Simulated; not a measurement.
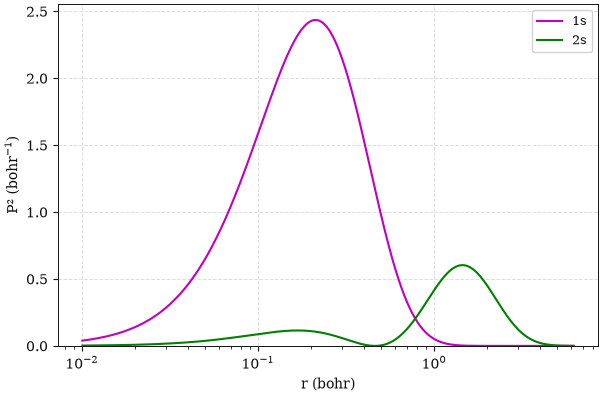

System: the B⁺ ion, configuration [He] 2s2. All numbers are computed, not measured: scalar-relativistic Kohn-Sham, LDA (Slater exchange, VWN5 correlation), spin-polarised, spherical densities, point nucleus (the in-house radial solver).

The plot shows the radial probability densities P² of 1s and 2s.

Describe it and give its main numbers.

1s: outer maximum at 0.212 bohr, ⟨r⟩ = 0.332 bohr, 0 nodes, eigenvalue −191.7 eV; 2s: outer maximum at 1.45 bohr, ⟨r⟩ = 1.79 bohr, 1 node, eigenvalue −19.4 eV.

The run behind this needed 0.08 s of wall time on one thread (processor not recorded).
